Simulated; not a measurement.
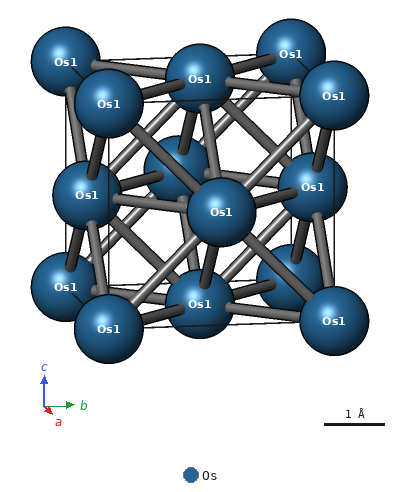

**Figure 1.** The structure (ball-and-stick view of the cell 4 times as large as that of the calculation, set on its symmetry axes, seen slightly off an axis; atoms are numbered from 1 in the order of the input). An atom can appear more than once, as a periodic image. Near neighbours in the periodic cell (some may lie outside the picture): Os has 12 Os at 2.75 Å.

**Os: single-point calculation**

Os (Fm-3m, 1 atom in the cell), computed with DFT, PBE, PAW with the program's default frozen-core files, fully relativistic files with spin-orbit coupling.

The structure derives from an entry of the Crystallography Open Database. It belongs to a series of runs on one base structure; here: spin-orbit coupling on, PAW files. Figures and captions count atoms from 1; the log counts them from 0 in places.

**Input**
```yaml
crystal:
  lattice:
    - [0.0, 1.945, 1.945]
    - [1.945, 0.0, 1.945]
    - [1.945, 1.945, 0.0]
  atoms:
    - { symbol: Os, position: [0.0, 0.0, 0.0] }
kpoints:
  mp_grid: { grid: [14, 14, 14] }
  band_path:
    path:
      - [0.0, 0.0, 0.0]
      - [0.5, 0.0, 0.5]
      - [0.625, 0.25, 0.625]
      - [0.375, 0.375, 0.75]
      - [0.0, 0.0, 0.0]
      - [0.5, 0.5, 0.5]
      - [0.5, 0.25, 0.75]
      - [0.5, 0.0, 0.5]
    npoints: 5
scf:
  occupations: { method: fermi_dirac, width: 0.03 }
hamiltonian:
  xc: pbe
  pseudopotentials: { kind: paw_fr }
output:
  forces: true
  stress: true
  eigenvalues: true
  efg: { contact_densities: true }
  write_density: true
  write_potential: true
  elf: true
  volumetric_format: npy
magnetization:
  noncollinear: true
  spin_orbit: true
```

Machine: 1 thread of Arm Neoverse V1, 24 GiB of memory available, shared host.

Launched with:
```bash
dft run input.yaml --threads 1 --pin off --max-ram 2048MiB --backend cpu --events-out ev --progress --plain --runs-dir out
```

**Output**
```
Engine: dft, aarch64-unknown-linux-gnu
Pseudopotentials: kind: paw_fr
Pseudopotential: Os, paw_fr, valence charge 16, recommended cutoff 420 eV (normal), Os.paw#standard-fr
Functional definition: PBE
  parameter kappa = 0.804
  parameter beta = 0.06672455060314922
  exchange = pbe_x(kappa = kappa, mu = beta*pi^2/3)
  correlation = pbe_c(beta = beta)
non-collinear run that drives no moment, with spin-orbit: no starting moment large enough to seed its density (crystal.atoms[].spin), no starting occupations that ask for one, no magnetisation constraint and no magnetic field, so the semilocal B_xc is pinned to zero
Crystal: 1 atoms, lattice volume = 14.716 Å³
Basis set: ecut = 420 eV, 283 PW (Γ), exchange–correlation on 40×40×40 points (8 copies of the dense FFT grid, shifted against one another)
Bands: 24, of which v1, the nominal top of the filled ones, is band 16 counted from 1 (15 counted from 0)
Symmetry: 48 space group operations + 48 with time reversal
Magnetic group: BNS 225.117 (UNI 1619), of the structure as read, at distance tolerance 2.5e-5 Å
k-points: 104 of 2744
Projection manifold: j_resolved (fully-relativistic pseudo-atomic orbitals)
Non-local potential: Os, projectors of the file, l = 0: 3, l = 1: 4, l = 2: 4, l = 3: 2
PAW form: soft (Blöchl's): semilocal exchange-correlation on the pseudo side does not see the compensation charge
PAW one-centre angular grid: Os, 590 points (default); XC on 64 Gauss nodes
Initial density: superposition of atomic densities (chi_scale 0.1, normalization cell)
Initial wavefunctions: pseudopotential atomic-orbital guess
Functional: x = pbe(κ = 0.804, μ = 0.2195149727645171), c = pbe(β = 0.06672455060314922)
SCF iter   1: F=—  HF=-11413.834609 eV  |F-HF|=—  |Δ(HF+E_count)|=         —  Δρ=5.60e-2  dr2=4.18e-1  dr2_m=0.00e0 (ungated)  ethr=3.10e-3  |M|=0.00e0 ∫|m|=0.00e0 μB  |m|>n=0.0e0 m-floor=0.0e0 τ_xc=0.0e0  β_m=0.30  ⟨swp⟩=6.1  Hψ=6103  notcnv=0
preconditioner: auto → none  [metal: Δε(μ)=0.019 eV  Ē_g=11.529 eV  σ=0.030 eV  W_gap=0.16  n_scr=0 (ndim 8)  ℏωp=27.4 eV  f_vac=0.000  D(μ)=1.28/eV (n_scr^D=14)]
SCF iter   2: F=—  HF=-11413.714366 eV  |F-HF|=—  |Δ(HF+E_count)|=   1.20e-1  Δρ=2.84e-2  dr2=8.53e-2  dr2_m=0.00e0 (ungated)  ethr=2.61e-3  |M|=0.00e0 ∫|m|=0.00e0 μB  |m|>n=0.0e0 m-floor=0.0e0 τ_xc=0.0e0  β_m=0.42  ⟨swp⟩=2.2  Hψ=2004  notcnv=0  defer=272
SCF iter   3: F=—  HF=-11413.692420 eV  |F-HF|=—  |Δ(HF+E_count)|=   2.19e-2  Δρ=8.50e-3  dr2=3.28e-3  dr2_m=0.00e0 (ungated)  ethr=5.33e-4  |M|=0.00e0 ∫|m|=0.00e0 μB  |m|>n=0.0e0 m-floor=0.0e0 τ_xc=0.0e0  β_m=0.66  ⟨swp⟩=2.1  Hψ=1807  notcnv=0  defer=274
SCF iter   4: F=—  HF=-11413.692894 eV  |F-HF|=—  |Δ(HF+E_count)|=   4.74e-4  Δρ=3.58e-4  dr2=8.31e-6  dr2_m=0.00e0 (ungated)  ethr=2.05e-5  |M|=0.00e0 ∫|m|=0.00e0 μB  |m|>n=0.0e0 m-floor=0.0e0 τ_xc=0.0e0  β_m=0.73  ⟨swp⟩=1.2  Hψ=1257  notcnv=0  defer=274
SCF iter   5: F=—  HF=-11413.692895 eV  |F-HF|=—  |Δ(HF+E_count)|=   1.40e-6  Δρ=1.05e-4  dr2=3.43e-7  dr2_m=0.00e0 (ungated)  ethr=5.19e-8  |M|=0.00e0 ∫|m|=0.00e0 μB  |m|>n=0.0e0 m-floor=0.0e0 τ_xc=0.0e0  β_m=0.87  ⟨swp⟩=2.1  Hψ=1928  notcnv=0  defer=274
SCF iter   6: F=-11413.692895 eV  HF=-11413.692895 eV  |F-HF|=8.01e-9  |Δ(HF+E_count)|=   2.74e-8  Δρ=1.88e-5  dr2=1.36e-8  dr2_m=0.00e0 (ungated)  ethr=6.25e-10  |M|=0.00e0 ∫|m|=0.00e0 μB  |m|>n=0.0e0 m-floor=0.0e0 τ_xc=0.0e0  ⟨swp⟩=10.7  Hψ=7302  notcnv=0
SCF 1 converged in 6 iterations: F = -11413.692895 eV  dr2 = 1.36e-8
  greatest PAW one-centre occupation: 1.000 electrons in one spin orbital (limit 2), on the Os atom at site 0 (counted from 0), in its partial waves of l = 0
```

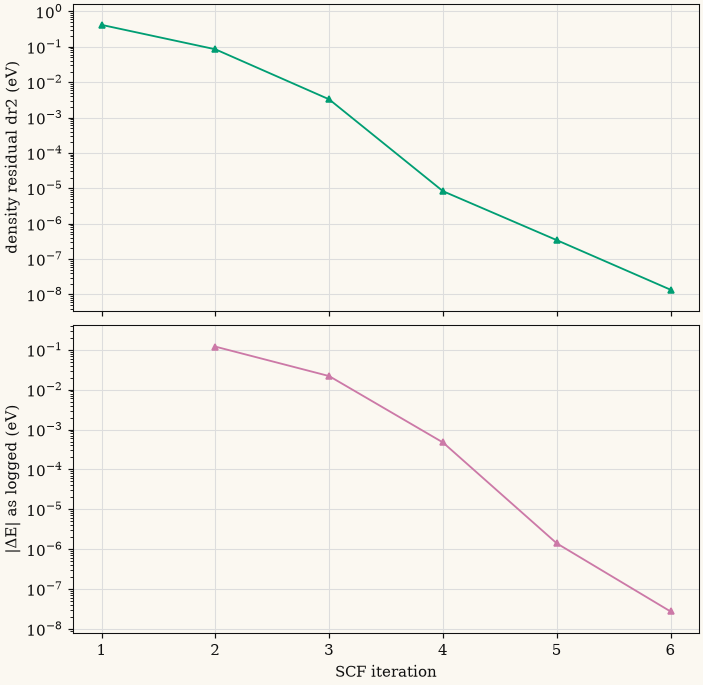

**Figure 2.** Convergence of the self-consistent field: density residual dr2 and size of the energy change against the SCF iteration. The residual falls at every step.

```
NSCF: frozen V_eff on 36 k-points
SCF converged after 6 iterations
Magnetization: |M| = 0.0000 μB,  M = (+0.0000, +0.0000, +0.0000) μB
Absolute magnetization: 0.0000 μB (∫|m|)
  site 0: m = (+0.0000, +0.0000, +0.0000) μB, |m| = 0.0000 μB  (R = 1.13 Å)
Free energy (F): -11413.692895 eV
Harris-Foulkes:  -11413.692895 eV  (|F-HF|=8.01e-9)
Internal energy: -11413.689147 eV  (E = F + TS)
E sigma→0 (E₀):  -11413.691021 eV
Entropy (-TS):   -0.003749 eV (-3.749 meV/atom)
Fermi energy:    24.413606 eV
--- Per-component energies (eV) ---
  E_band       = -90.298388
  E_kinetic    = 560.422963
  E_local      = -829.741349  (includes V_loc(G=0)·N_el)
  E_nonlocal   = -10.592885
  E_hartree    = 339.421387
  E_xc         = -266.225544
  E_vxc        = -283.541171  (∫ρ·V_xc dr)
  E_paw        = -9034.580397  (= ΣΔE_a)
  E_vpaw       = -205.687511  (= ΣTr[D̂ρ^β])
  E_aug_tail   = -0.000078  (compensation charges beyond the density's cutoff)
  E_ewald      = -2172.393244
  E_smearing   = -0.003749  (= −TS)
  E_closure    = -0.000000  (closes the sum)
  Σ components = -11413.692895   (vs F -11413.692895, Δ=0.00e0)
--- Forces (eV/Å), atoms counted from 1 ---
  atom   1  Os     0.00000000     0.00000000     0.00000000
  max |Σ_I F_I| component: 4.60e-31 eV/Å
--- Stress (GPa, compression-positive) ---
       -8.985169       0.000000       0.000000
       -0.000000      -8.985169      -0.000000
       -0.000000       0.000000      -8.985169
  P = ⅓ Tr σ = -8.9852 GPa (-89.852 kbar)
--- PAW observables at the nuclei: V_zz in 10²¹ V/m², potentials from the cell's mean, atoms counted from 1 ---
  atom   1  Os V_zz =    -0.000000   η = 0.0000   by run symmetry: forbidden
            electrostatic potential = -15535.278651 V   contact ρ = 10410362.737938 e/Å³
--- Band table (eV; the first three rows and the last of 104) ---
  k-point 0: bands = ["-61.8213", "-61.8213", "-29.9654", "-29.9654", "-17.5213", "-17.5213", "-17.5213", "-17.5213", "13.9959", "13.9959", "21.3186", "21.3186", "21.3186", "21.3186", "22.0297", "22.0297", "24.5656", "24.5656", "24.5656", "24.5656", "37.7779", "37.7779", "42.8569", "42.8569"]
  k-point 1: bands = ["-61.8173", "-61.8173", "-29.9765", "-29.9765", "-17.5641", "-17.5641", "-17.5291", "-17.5291", "14.2228", "14.2228", "21.2618", "21.2618", "21.3933", "21.3933", "22.0728", "22.0728", "24.4648", "24.4648", "24.5249", "24.5249", "38.1909", "38.1909", "42.1819", "42.1819"]
  k-point 2: bands = ["-61.8062", "-61.8062", "-30.0076", "-30.0076", "-17.6823", "-17.6823", "-17.5509", "-17.5509", "14.8615", "14.8615", "21.0410", "21.0410", "21.5523", "21.5523", "22.2880", "22.2880", "24.2550", "24.2550", "24.4963", "24.4963", "39.2101", "39.2101", "40.5631", "40.5631"]
  k-point 103: bands = ["-61.7138", "-61.7138", "-30.2580", "-30.2580", "-18.2794", "-18.2794", "-18.0500", "-18.0500", "18.8208", "18.8208", "19.7856", "19.7856", "21.1310", "21.1310", "23.9032", "23.9032", "27.3722", "27.3722", "32.8466", "32.8466", "33.4427", "33.4427", "34.9196", "34.9196"]
```

**File rho_z.tsv**
```
# z_ang	rho[e/angstrom^3]	m_x[e/angstrom^3]	m_y[e/angstrom^3]	m_z[e/angstrom^3]	m_norm[e/angstrom^3]
# format = dft-planar-average/11
# lattice	0.000000000	1.945000000	1.945000000
# lattice	1.945000000	0.000000000	1.945000000
# lattice	1.945000000	1.945000000	0.000000000
# sites	1
# site	76	0.000000000	0.000000000	0.000000000
0.000000	1.992252e0	0.000000e0	0.000000e0	0.000000e0	0.000000e0
0.137532	1.946947e0	0.000000e0	0.000000e0	0.000000e0	0.000000e0
0.275065	1.808360e0	0.000000e0	0.000000e0	0.000000e0	0.000000e0
0.412597	1.578937e0	0.000000e0	0.000000e0	0.000000e0	0.000000e0
0.550129	1.286098e0	0.000000e0	0.000000e0	0.000000e0	0.000000e0
0.687661	9.829655e-1	0.000000e0	0.000000e0	0.000000e0	0.000000e0
0.825194	7.241814e-1	0.000000e0	0.000000e0	0.000000e0	0.000000e0
0.962726	5.421064e-1	0.000000e0	0.000000e0	0.000000e0	0.000000e0
1.100258	4.365661e-1	0.000000e0	0.000000e0	0.000000e0	0.000000e0
1.237790	3.853162e-1	0.000000e0	0.000000e0	0.000000e0	0.000000e0
1.375323	3.698801e-1	0.000000e0	0.000000e0	0.000000e0	0.000000e0
1.512855	3.853162e-1	0.000000e0	0.000000e0	0.000000e0	0.000000e0
1.650387	4.365661e-1	0.000000e0	0.000000e0	0.000000e0	0.000000e0
1.787919	5.421064e-1	0.000000e0	0.000000e0	0.000000e0	0.000000e0
1.925452	7.241814e-1	0.000000e0	0.000000e0	0.000000e0	0.000000e0
2.062984	9.829655e-1	0.000000e0	0.000000e0	0.000000e0	0.000000e0
2.200516	1.286098e0	0.000000e0	0.000000e0	0.000000e0	0.000000e0
2.338049	1.578937e0	0.000000e0	0.000000e0	0.000000e0	0.000000e0
2.475581	1.808360e0	0.000000e0	0.000000e0	0.000000e0	0.000000e0
2.613113	1.946947e0	0.000000e0	0.000000e0	0.000000e0	0.000000e0
```

**File v_z.tsv**
```
# z_ang	v_es[eV]	v_tot[eV]	b_x[eV]	b_y[eV]	b_z[eV]
# format = dft-planar-average/11
# xc	pbe
# density_cutoff_ev	1680
# datasets	Os=:simpson_from_first_knot:soft
# lattice	0.000000000	1.945000000	1.945000000
# lattice	1.945000000	0.000000000	1.945000000
# lattice	1.945000000	1.945000000	0.000000000
# sites	1
# site	76	0.000000000	0.000000000	0.000000000
0.000000	2.711044e0	-1.458102e1	0.000000e0	0.000000e0	0.000000e0
0.137532	3.143063e0	-1.402276e1	0.000000e0	0.000000e0	0.000000e0
0.275065	4.401301e0	-1.237376e1	0.000000e0	0.000000e0	0.000000e0
0.412597	6.385725e0	-9.733430e0	0.000000e0	0.000000e0	0.000000e0
0.550129	8.960951e0	-6.279396e0	0.000000e0	0.000000e0	0.000000e0
0.687661	1.195338e1	-2.278456e0	0.000000e0	0.000000e0	0.000000e0
0.825194	1.512068e1	1.878971e0	0.000000e0	0.000000e0	0.000000e0
0.962726	1.812515e1	5.713681e0	0.000000e0	0.000000e0	0.000000e0
1.100258	2.056822e1	8.745519e0	0.000000e0	0.000000e0	0.000000e0
1.237790	2.210341e1	1.060506e1	0.000000e0	0.000000e0	0.000000e0
1.375323	2.260535e1	1.120380e1	0.000000e0	0.000000e0	0.000000e0
1.512855	2.210341e1	1.060506e1	0.000000e0	0.000000e0	0.000000e0
1.650387	2.056822e1	8.745519e0	0.000000e0	0.000000e0	0.000000e0
1.787919	1.812515e1	5.713681e0	0.000000e0	0.000000e0	0.000000e0
1.925452	1.512068e1	1.878971e0	0.000000e0	0.000000e0	0.000000e0
2.062984	1.195338e1	-2.278456e0	0.000000e0	0.000000e0	0.000000e0
2.200516	8.960951e0	-6.279396e0	0.000000e0	0.000000e0	0.000000e0
2.338049	6.385725e0	-9.733430e0	0.000000e0	0.000000e0	0.000000e0
2.475581	4.401301e0	-1.237376e1	0.000000e0	0.000000e0	0.000000e0
2.613113	3.143063e0	-1.402276e1	0.000000e0	0.000000e0	0.000000e0
```

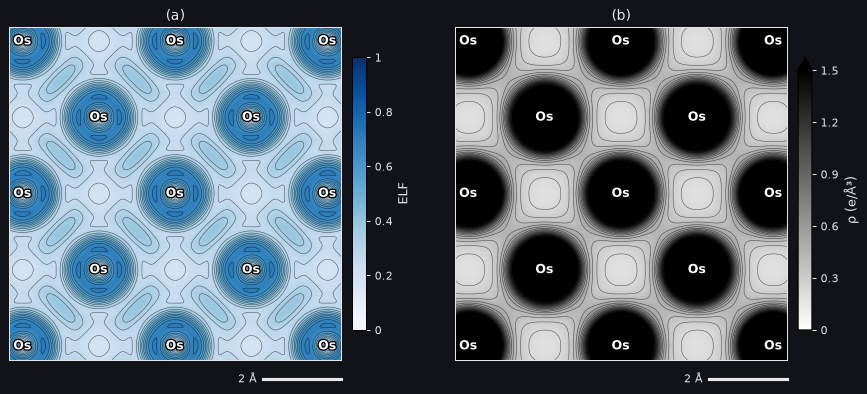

**Figure 3.** (a) ELF; (b) valence electron density on the (010) plane of the conventional cell. The section cuts through Os sites. Os–Os (2.75 Å): ρ is about 0.43 e/Å³ halfway; the ELF is about 0.40 at the midpoint (metallic bonding. Away from the nuclei the density in this plane falls to 0.18 e/Å³ at its lowest. The strong features right at Os lie inside the PAW spheres (semicore, d or f shells) and say nothing about bonding. Core electrons are frozen (PAW), so the fields are smoothed inside the atomic spheres.

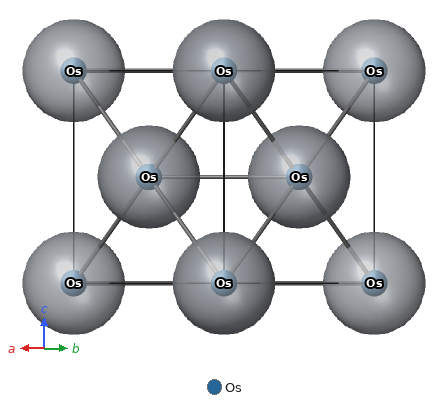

**Figure 4.** Isosurface of the valence charge density (pseudo) at 1 e/Å³ (grey), seen along [110]. Sticks mark near contacts. The outline is the cell set on symmetry axes. At this value the density breaks into separate islands; it holds about 70 % of the electrons treated as valence (semicore included). It is pinched off along the Os–Os (2.75 Å) contacts. On the grid the lowest density along these lines, outside the cores, is 0.43 e/Å³ (Os–Os, 2.75 Å).

**Results in brief**

```json
{"quantity": "outcome", "value": "converged"}
{"quantity": "space group (tolerance 0.01 Å)", "value": "Fm-3m (225)"}
{"quantity": "electrons treated", "value": "16"}
{"quantity": "free energy", "value": "−11413.6929 eV"}
{"quantity": "Fermi energy", "value": "24.414 eV"}
{"quantity": "net moment of the cell", "value": "0.00 μB"}
{"quantity": "integrated absolute moment", "value": "0.00 μB"}
{"quantity": "pressure", "value": "−8.99 GPa"}
{"quantity": "field gradient V_zz (10²¹ V/m²)", "value": "zero at all sites"}
{"quantity": "largest force (length of the vector)", "value": "under 0.001 eV/Å"}
{"quantity": "wall time", "value": "13 s"}
{"quantity": "peak memory", "value": "0.47 GiB"}
```

The cell is under a tension of 9.0 GPa at this level, so it is not at its equilibrium volume.
